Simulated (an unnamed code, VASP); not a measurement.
## Cross-check of TaC (Tantalcarbide) between VASP and the unnamed code

Aim: how closely do two programs agree when they are given the same cell, functional and k mesh?

Method: plane waves, with VASP 6.6.1 beside it; relaxation of cell and atoms at PBEsol, in the unnamed code.

## Step 1: Starting point

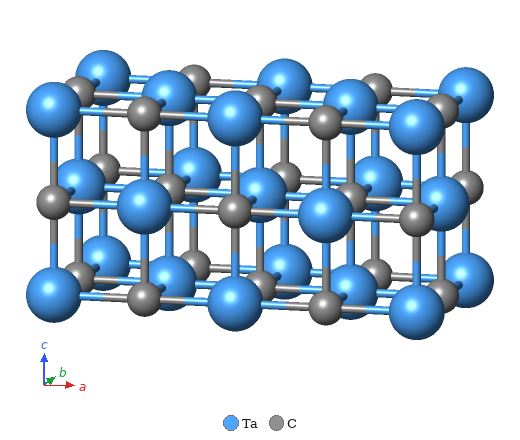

Start, viewed slightly off an axis; tantalum blue, carbon grey. 2×1×1 cells are drawn. This picture shows the conventional cell, with its axes. Some periodic images of atoms are drawn too.

## Step 2: VASP: relaxation of cell and atoms, PBEsol

The relaxed volume is the usual yardstick between codes: its relative difference is about their pressure difference at one cell divided by the bulk modulus.

Lines of VASP's logs that name or quote its potential files are left out.

Contents of INCAR:

```
SYSTEM = TaC
PREC = Accurate
ENCUT = 520
EDIFF = 1E-07
NELM = 100
ISMEAR = 1
SIGMA = 0.15
LREAL = .FALSE.
ALGO = Normal
GGA = PS
NBANDS = 13
LASPH = .TRUE.
LORBIT = 11
LWAVE = .FALSE.
LCHARG = .FALSE.
KPAR = 4
IBRION = 2
NSW = 50
ISIF = 3
EDIFFG = -0.005
```

Contents of POSCAR:

```
TaC
1.0
    0.0000000000      2.2218427418      2.2218427418
    2.2218427418      0.0000000000      2.2218427418
    2.2218427418      2.2218427418      0.0000000000
Ta C
1 1
Direct
    0.0000000000      0.0000000000      0.0000000000
    0.5000000000      0.5000000000      0.5000000000
```

Contents of KPOINTS:

```
Automatic mesh
0
Gamma
18 18 18
0 0 0
```

Potentials, in the order of the species: Ta_pv and C (PBE family, release 64).

The run is started by

```console
mpirun -np 4 vasp_std
```

Numbers of over 12 decimals in the logs are rounded to 6 here.

What it wrote:

```text
[banner, memory and clock lines left out]
running    4 mpi-ranks, on    1 nodes
 distrk:  each k-point on    1 cores,    4 groups
 distr:  one band on    1 cores,    1 groups

 POSCAR found type information on POSCAR TaC
 POSCAR found :  2 types and       2 ions
|                                                                             |
|               ----> ADVICE to this user running VASP <----                  |
|                                                                             |
|     You enforced a specific xc type in the INCAR file but a different       |
|     [... a line on the potential file left out ...]
|     I HOPE YOU KNOW WHAT YOU ARE DOING!                                     |
|                                                                             |

 LDA part: xc-table for (Slater+PW92), standard interpolation
 POSCAR, INCAR and KPOINTS ok, starting setup
 FFT: planning ... GRIDC
 FFT: planning ... GRID_SOFT
 FFT: planning ... GRID
 WAVECAR not read
 entering main loop
       N       E                     dE             d eps       ncg     rms          rms(c)
DAV:   2    -0.239440814043E+02   -0.10384E+03   -0.99024E+02  6188   0.298E+02
DAV:   3    -0.267533409927E+02   -0.28093E+01   -0.27849E+01  6111   0.446E+01
DAV:   4    -0.267732786636E+02   -0.19938E-01   -0.19929E-01  5696   0.400E+00
DAV:   5    -0.267734040959E+02   -0.12543E-03   -0.12543E-03  6093   0.293E-01    0.252E+01
DAV:   6    -0.235910907452E+02    0.31823E+01   -0.83565E+00  5882   0.260E+01    0.952E+00
DAV:   7    -0.235521109644E+02    0.38980E-01   -0.41258E-01  5930   0.493E+00    0.607E+00
DAV:   8    -0.235229791610E+02    0.29132E-01   -0.10294E-01  5985   0.243E+00    0.108E+00
DAV:   9    -0.235183837714E+02    0.45954E-02   -0.13047E-02  5915   0.724E-01    0.123E-01
DAV:  10    -0.235183539662E+02    0.29805E-04   -0.83751E-04  6364   0.348E-01    0.498E-02
DAV:  11    -0.235182886338E+02    0.65332E-04   -0.10484E-04  5955   0.977E-02    0.115E-02
DAV:  12    -0.235182882927E+02    0.34108E-06   -0.16038E-05  6185   0.337E-02    0.462E-03
DAV:  13    -0.235182877503E+02    0.54245E-06   -0.45734E-07  6040   0.648E-03    0.410E-03
DAV:  14    -0.235182877211E+02    0.29168E-07   -0.12355E-07  3186   0.265E-03
   1 F= -.23518288E+02 E0= -.23517505E+02  d E =-.235183E+02
 curvature:   0.00 expect dE= 0.000E+00 dE for cont linesearch  0.000E+00
 trial: gam= 0.00000 g(F)=  0.136E-60 g(S)=  0.356E-07 ort = 0.000E+00 (trialstep = 0.100E+01)
 search vector abs. value=  0.357E-07
 reached required accuracy - stopping structural energy minimisation
```

Parts of OUTCAR (step 2):

```text
ion  position               nearest neighbor table
   1  0.000  0.000  0.000-   2 2.22   2 2.22   2 2.22   2 2.22   2 2.22   2 2.22
   2  0.500  0.500  0.500-   1 2.22   1 2.22   1 2.22   1 2.22   1 2.22   1 2.22

  LATTYP: Found a face centered cubic cell.
 ALAT       =     4.4436854836

 Subroutine GETGRP returns: Found 48 space group operations
 (whereof 48 operations were pure point group operations)

The static configuration has the point symmetry O_h .

 Found    195 irreducible k-points:

   k-points           NKPTS =    195   k-points in BZ     NKDIM =    195   number of bands    NBANDS=     13

   dimension x,y,z NGX =    24 NGY =   24 NGZ =   24
   dimension x,y,z NGXF=    48 NGYF=   48 NGZF=   48

   ENCUT  =  520.0 eV  38.22 Ry    6.18 a.u.   5.84  5.84  5.84*2*pi/ulx,y,z

   NELECT =      15.0000    total number of electrons

 k-points in reciprocal lattice and weights: Automatic mesh
   0.00000000  0.00000000  0.00000000       0.000
   0.05555556  0.00000000  0.00000000       0.001
   0.11111111  0.00000000  0.00000000       0.001
   0.16666667  0.00000000  0.00000000       0.001
   0.22222222  0.00000000  0.00000000       0.001
   0.27777778  0.00000000  0.00000000       0.001
   0.33333333  0.00000000  0.00000000       0.001
   0.38888889  0.00000000  0.00000000       0.001
   0.44444444  0.00000000  0.00000000       0.001
[...]
-0.27777778  0.44444444  0.22222222       0.004
  -0.27777778  0.50000000  0.22222222       0.002

 average (electrostatic) potential at core
       1 -34.9108       2 -46.8374

 E-fermi :   8.2986

 k-point     1 :       0.0000    0.0000    0.0000
  band No.  band energies     occupation
    ...
      6       6.9454      2.00000
      7       6.9454      2.00000
      8       7.8786      2.00055
      9       7.8786      2.00055
     10       7.8786      2.00055
     11       8.9658     -0.00000
     12       8.9658     -0.00000
     13      15.0199      0.00000

 k-point     2 :       0.0556    0.0000    0.0000
  band No.  band energies     occupation
    ...
      6       6.7754      2.00000
      7       6.7754      2.00000
      8       7.4972      2.00000
      9       7.4972      2.00000
     10       8.1768      1.98632
     11       9.6935     -0.00000
     12       9.6935     -0.00000
     13      15.1920      0.00000

 k-point     3 :       0.1111    0.0000    0.0000
  band No.  band energies     occupation
    ...
      5       5.5719      2.00000
      6       6.0514      2.00000
      7       6.0514      2.00000
      8       7.5538      2.00000
      9       7.5538      2.00000
     10       8.5589     -0.03411
     11      10.8824     -0.00000
     12      10.8824     -0.00000
     13      15.6539      0.00000

  Total       -0.0007016     -0.0007016     -0.0007016      0.0000000     -0.0000000      0.0000000
  in kB       -0.0512435     -0.0512435     -0.0512435      0.0000000     -0.0000000      0.0000000
  external PRESSURE =      -0.0512435 kB  Pullay stress =       0.0000000 kB

  energy-cutoff  :      520.00
  volume of cell :       21.94
      direct lattice vectors                 reciprocal lattice vectors
     0.000000000  2.221842742  2.221842742    -0.225038429  0.225038429  0.225038429
     2.221842742  0.000000000  2.221842742     0.225038429 -0.225038429  0.225038429
     2.221842742  2.221842742  0.000000000     0.225038429  0.225038429 -0.225038429

 POSITION                                       TOTAL-FORCE (eV/Angst)
 -----------------------------------------------------------------------------------
      0.00000      0.00000      0.00000         0.000000     -0.000000     -0.000000
      2.22184      2.22184      2.22184        -0.000000      0.000000      0.000000
 -----------------------------------------------------------------------------------
    total drift:                                0.000000     -0.000000     -0.000000

  FREE ENERGIE OF THE ION-ELECTRON SYSTEM (eV)
  ---------------------------------------------------
  free  energy   TOTEN  =       -23.5182877211 eV

  energy  without entropy=      -23.5159409526  energy(sigma->0) =      -23.51750546

 reached required accuracy - stopping structural energy minimisation

 total charge
# of ion       s       p       d       tot
------------------------------------------
    1        0.304   6.280   2.411   8.995
    2        0.860   1.578   0.000   2.438
--------------------------------------------------
tot          1.164   7.858   2.411  11.433

[... 3 further parts left out ...]
```

## Step 3: unnamed code: relaxation of cell and atoms, PBEsol

The unnamed code runs on its default PAW (the set named soft_2) files.

The same cell, functional, mesh and smearing now go to the unnamed code, which takes its cutoff from its data sets.

Contents of input.yaml:

```yaml
crystal:
  lattice:
    - [0.0, 2.2218427418, 2.2218427418]
    - [2.2218427418, 0.0, 2.2218427418]
    - [2.2218427418, 2.2218427418, 0.0]
  atoms:
    - { symbol: Ta, position: [0.0, 0.0, 0.0] }
    - { symbol: C, position: [0.5, 0.5, 0.5] }
hamiltonian:
  xc: pbesol
  pseudopotentials: { kind: paw }
kpoints:
  mp_grid: { grid: [18, 18, 18] }
scf:
  occupations: { method: methfessel_paxton, width: 0.15 }
relax:
  f_tol: 0.01
  max_steps: 60
  cell: { stress_tol: 0.05 }
output:
  forces: true
  stress: true
```

The run is started by

```console
dft run input.yaml --threads 4 --pin off --max-ram 9216MiB --backend cpu --events-out ev --progress --plain --runs-dir out
```

What it wrote:

```text
Engine: dft, aarch64-unknown-linux-gnu
Pseudopotentials: kind: paw
Pseudopotential: Ta, paw, valence charge 13, recommended cutoff 420 eV (normal), Ta.paw
Pseudopotential: C, paw, valence charge 4, recommended cutoff 420 eV (normal), C.paw
Functional definition: PBEsol
  exchange = pbesol_x
  correlation = pbesol_c
Crystal: 2 atoms, lattice volume = 21.937 Å³
Basis set: ecut = 420 eV, 411 PW (Γ), exchange–correlation on 48×48×48 points (8 copies of the dense FFT grid, shifted against one another)
Bands: 13, of which v1, the nominal top of the filled ones, is band 9 counted from 1 (8 counted from 0)
Symmetry: 48 space group operations
Space group: Fm-3m (ITA 225), of the structure as read, at distance tolerance 2.8e-5 Å
k-points: 195 of 5832
Non-local potential: Ta, projectors of the file, l = 0: 3, l = 1: 2, l = 2: 2, l = 3: 1
Non-local potential: C, projectors of the file, l = 0: 2, l = 1: 2, l = 2: 1
PAW form: soft (Blöchl's): semilocal exchange-correlation on the pseudo side does not see the compensation charge
PAW frozen core: Ta, regenerated for the run's functional, and the local potential with it (the file was generated under x = pbe(κ = 0.804, μ = 0.219515), c = pbe(β = 0.066725))
PAW frozen core: C, regenerated for the run's functional, and the local potential with it (the file was generated under x = pbe(κ = 0.804, μ = 0.219515), c = pbe(β = 0.066725))
PAW one-centre angular grid: Ta, 590 points (default); XC on 64 Gauss nodes
PAW one-centre angular grid: C, 110 points (default); XC on 64 Gauss nodes
Initial density: superposition of atomic densities (neutral atoms: chi_scale 0, normalization atom), corrected by the library's trained network
Initial wavefunctions: pseudopotential atomic-orbital guess
Functional: x = pbesol(κ = 0.804, μ = 0.123457), c = pbesol(β = 0.046)
SCF iter   1: F=—  HF=-10054.544401 eV  |F-HF|=—  |Δ(HF+E_count)|=         —  Δρ=8.81e-3  dr2=2.03e-2  ethr=1.77e-3  ⟨swp⟩=5.3  Hψ=12913  notcnv=0
preconditioner: auto → none  [metal: Δε(μ)=0.007 eV  Ē_g=10.342 eV  σ=0.150 eV  W_gap=0.04  n_scr=8 (ndim 8)  ℏωp=23.8 eV  f_vac=0.000  D(μ)=1.12/eV (n_scr^D=14)  sad-step TF]
SCF iter   2: F=—  HF=-10054.541760 eV  |F-HF|=—  |Δ(HF+E_count)|=   2.64e-3  S|Δr|=    0.00e0  Δρ=5.76e-3  dr2=9.19e-3  ethr=1.20e-4  ⟨swp⟩=1.0  Hψ=4095  notcnv=0
SCF iter   3: F=—  HF=-10054.539657 eV  |F-HF|=—  |Δ(HF+E_count)|=   2.10e-3  S|Δr|=    0.00e0  Δρ=6.15e-4  dr2=4.35e-5  ethr=5.41e-5  ⟨swp⟩=2.1  Hψ=3118  notcnv=0
SCF iter   4: F=—  HF=-10054.539632 eV  |F-HF|=—  |Δ(HF+E_count)|=   2.46e-5  S|Δr|=    0.00e0  Δρ=1.36e-4  dr2=2.17e-6  ethr=2.56e-7  ⟨swp⟩=2.5  Hψ=4256  notcnv=0
SCF iter   5: F=-10054.539632 eV  HF=-10054.539632 eV  |F-HF|=3.76e-8  |Δ(HF+E_count)|=   5.89e-7  S|Δr|=    0.00e0  Δρ=1.73e-5  dr2=5.12e-8  ethr=5.88e-10  ⟨swp⟩=3.5  Hψ=9837  notcnv=0
SCF 1 converged in 5 iterations: F = -10054.539632 eV  dr2 = 5.12e-8
  greatest PAW one-centre occupation: 1.000 electrons in one spin orbital (limit 2), on the Ta atom at site 0 (counted from 0), in its partial waves of l = 0
relax step   1: F+E_penalty+E_count = -10054.53963156 eV  Δ(F+E_penalty+E_count) = +0.000e0 eV  max|allowed force component| = 3.155e-30 eV/Å  Δτ_max = 0.0000 Å  P = -0.855 GPa  Ω = 21.937 Å³  (5 SCF iters, dr2 threshold 1.00e-7 eV, accepted)
[...]
relax step   2: F+E_penalty+E_count = -10054.53989026 eV  Δ(F+E_penalty+E_count) = -2.587e-4 eV  max|allowed force component| = 1.676e-30 eV/Å  Δτ_max = 0.0000 Å  P = +0.500 GPa  Ω = 21.851 Å³  energy of the carried Pulay correction = +1.627e-4 eV  (4 SCF iters, dr2 threshold 2.00e-7 eV, accepted)
[...]
relax step   3: F+E_penalty+E_count = -10054.53987915 eV  Δ(F+E_penalty+E_count) = +1.110e-5 eV  max|allowed force component| = 1.413e-30 eV/Å  Δτ_max = 0.0000 Å  P = -0.001 GPa  Ω = 21.883 Å³  energy of the carried Pulay correction = +1.028e-4 eV  (3 SCF iters, dr2 threshold 2.00e-7 eV, accepted)
[...]
relax step   4: F+E_penalty+E_count = -10054.53979721 eV  Δ(F+E_penalty+E_count) = +8.195e-5 eV  max|allowed force component| = 3.287e-31 eV/Å  Δτ_max = 0.0000 Å  P = -0.007 GPa  Ω = 21.883 Å³  stress off target by 7.35e-3 GPa  SCF on the basis re-selected at this cell (its energy is not comparable with the rows above)  (4 SCF iters)
basis re-selected at this cell: Δ(F+E_penalty+E_count) = +8.195e-5 eV, ΔP = -0.006 GPa vs the last step (what re-selecting the basis moved, of the pressure what is left beyond the Pulay correction that the steps carried, after the strain that the cell walked since its last selection, with what the two solves' SCF thresholds leave and, on support functions, any second-order correction that the steps lacked; it is no m [...]
SCF converged after 4 iterations
Stability not checked: this state was not tested for a lower state beside it, because cold or Methfessel-Paxton smearing, or corrected tetrahedra, fill the levels in a way that the test cannot read (fill_not_monotonic; see scf.lower_state_search)
Free energy (F): -10054.539797 eV
Harris-Foulkes:  -10054.539797 eV  (|F-HF|=9.09e-12)
Internal energy: -10054.537470 eV  (E = F + TS)
E sigma→0 (E₀):  -10054.539215 eV
Entropy (-TS):   -0.002328 eV (-1.164 meV/atom)
Fermi energy:    20.061911 eV
--- Per-component energies (eV) ---
  E_band       = -62.691398
  E_kinetic    = 457.414074
  E_local      = -548.561344  (includes V_loc(G=0)·N_el)
  E_nonlocal   = 43.857242
  E_hartree    = 186.253767
  E_xc         = -266.506793
  E_vxc        = -265.514316  (∫ρ·V_xc dr)
  E_paw        = -8368.036676  (= ΣΔE_a)
  E_vpaw       = -122.394707  (= ΣTr[D̂ρ^β])
  E_aug_tail   = 0.000131  (compensation charges beyond the density's cutoff)
  E_ewald      = -1559.192617
  E_core_change = 0.234747  (= ΣΔE_core)
  E_smearing   = -0.002328  (= −TS)
  E_closure    = -0.000000  (closes the sum)
  Σ components = -10054.539797   (vs F -10054.539797, Δ=0.00e0)
--- Forces (eV/Å), atoms counted from 1 ---
  atom   1  Ta    -0.00000000     0.00000000    -0.00000000
  atom   2  C      0.00000000     0.00000000    -0.00000000
  max |Σ_I F_I| component: 9.37e-31 eV/Å
--- Stress (GPa, compression-positive) ---
       -0.007347      -0.000000      -0.000000
       -0.000000      -0.007347      -0.000000
        0.000000       0.000000      -0.007347
  P = ⅓ Tr σ = -0.0073 GPa (-0.073 kbar)
--- Relaxed structure (3 steps of the walk, 3 accepted, 1 SCFs on fresh bases) ---
  F+E_penalty+E_count = -10054.53979721 eV   max|allowed force component| = 3.287e-31 eV/Å   (the final SCF, on the basis selected at the relaxed cell)
  cell:  # Å, volume = 21.8825 Å³
    - [0, 2.220014, 2.220014]
    - [2.220014, 0, 2.220014]
    - [2.220014, 2.220014, 0]
  atoms:
    - { symbol: Ta, position: [0, 0, 0] }
    - { symbol: C, position: [0.5, 0.5, 0.5] }
```

Run time: 2.5 s. Hardware: 4 threads of Arm Neoverse V2, shared host; peak memory 0.36 GiB; 8.4 s of CPU time.

## Step 4: Side by side

Known differences besides the PAW data sets themselves: both relaxations stop at a tolerance, which leaves soft axes loose, and VASP keeps its plane-wave basis; the data sets hold 17 valence electrons in the unnamed code (default PAW (the set named soft_2) files) and 15 in VASP; the cutoff is 420 eV in the unnamed code and 520 eV in VASP; the unnamed code makes its cores anew for this functional, VASP keeps those of its PBE data sets; the unnamed code adds a Pulay correction to the stress that steers its cell, VASP none. Total energies have different zeros and are not compared.

The two programs side by side:

```csv
quantity,unnamed code,VASP,difference
volume (Å³),21.88,21.94,-0.25 %
"edge a after relaxation, in the typed setting (Å)",3.140,3.142,-0.08 %
```

The walks stopped with -0.01 GPa left in the unnamed code and -0.01 GPa in VASP; each walk ends within a tolerance, so the volume difference is uncertain by about these residues over the bulk modulus, most in soft cells.

## Step 5: Results

```json
{"difference in volume (relaxation of cell and atoms, PBEsol)": "-0.25 %"}
```

What this shows: The difference in volume is -0.25 % (relaxation of cell and atoms, PBEsol), within the 1.2 % picked in this series as the mark of a large difference, as far as the stopping tolerances let one tell. Differences of this kind measure data sets and numerical settings, not the functional's error against experiment.

[Lines on the potential files, build, host, timing and source positions are cut from VASP's logs without a mark.]

[Logs are printed without paths, hosts, clocks, repeated set-up lines and the standing remarks that a program may print on its own settings, such as how far it seeks lower states.]

[Hosts, paths, dates, database ids (printed as entryN), source tags and the programs' standing remarks are cut or masked in the printed files.]
